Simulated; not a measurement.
Single-point calculation of NaNH3 (charge +1)

NaNH3, charge +1, computed with RKS PBE-D4/def2-TZVPP.

The geometry comes from this level: PBE0-D4/def2-TZVP.

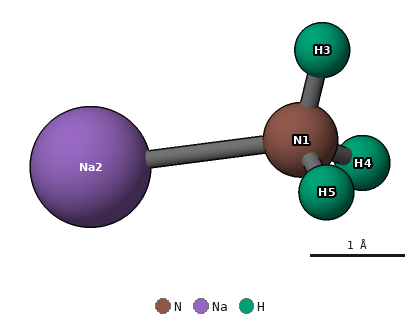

Figure 1. The input geometry (ball-and-stick view, seen at a tilt; atoms are numbered from 1 in the order of the input). Sticks mark near contacts. Bond lengths as drawn: H–N 1.02 Å and N–Na 2.34 Å.

## Input
```yaml
crystal:
  periodic: [false, false, false]
  atoms:
    - {symbol: N, position_ang: [0.515999, -0.535841, 0.552558]}
    - {symbol: Na, position_ang: [1.957414, 1.218890, -0.018679]}
    - {symbol: H, position_ang: [-0.340374, -0.227661, 1.006787]}
    - {symbol: H, position_ang: [0.928095, -1.208801, 1.194404]}
    - {symbol: H, position_ang: [0.208414, -1.086171, -0.245691]}
basis:
  gaussian: {orbitals: def2-TZVPP}
total_charge: 1
hamiltonian: {xc: pbe, dispersion: d4}
```

Hardware: 2 threads of Intel Xeon, 15 GiB of memory available, shared host.

Launched with:
```bash
dft run in.yaml --threads 2 --pin off --events-out ev --progress --plain --max-ram 4352MiB
```

## What the program printed
```
Functional definition: PBE
  name "PBE"
  cite "Perdew, Burke & Ernzerhof, Phys. Rev. Lett. 77, 3865 (1996) doi:10.1103/PhysRevLett.77.3865"
  parent pbe
  parameter kappa = 0.804
  parameter beta = 0.06672455060314922
  exchange = pbe_x(kappa = kappa, mu = beta*pi^2/3)
  correlation = pbe_c(beta = beta)
609 factors; their error is unknown
mean field evaluation 1: about -5923.3415 eV, gradient 1.1e2 eV
mean field evaluation 2: about -5857.1792 eV, gradient 1.5e2 eV
mean field evaluation 4: about -5946.1742 eV, gradient 7.6e0 eV
mean field evaluation 8: about -5946.2767 eV, gradient 2.1e-1 eV
mean field -5946.27671572 eV, -218.5216387715 hartree, gradient 1.9e-5 eV, S^2 0.000000; 0 other end points of the search recorded, 0 dependent functions left out
reference -5946.27676123 eV, -218.5216404440 hartree; 10, 10 occupied and 95, 95 virtual orbitals, 609 factors
Total energy: -5946.30669903 eV, -218.5227406380 hartree
```

## Key numbers

- outcome: converged
- total energy: −5946.3067 eV
- mean-field energy: −5946.2768 eV
- dispersion energy: −0.0299 eV
- SCF solution under orbital rotations: stable
- peak memory: 0.12 GiB

The PBE-D4/def2-TZVPP run behind this (5 atoms in its input) took 0.5 s on 2 threads of Intel Xeon Platinum 8488C. The machine was shared, so the time is rough. The program was a development build.
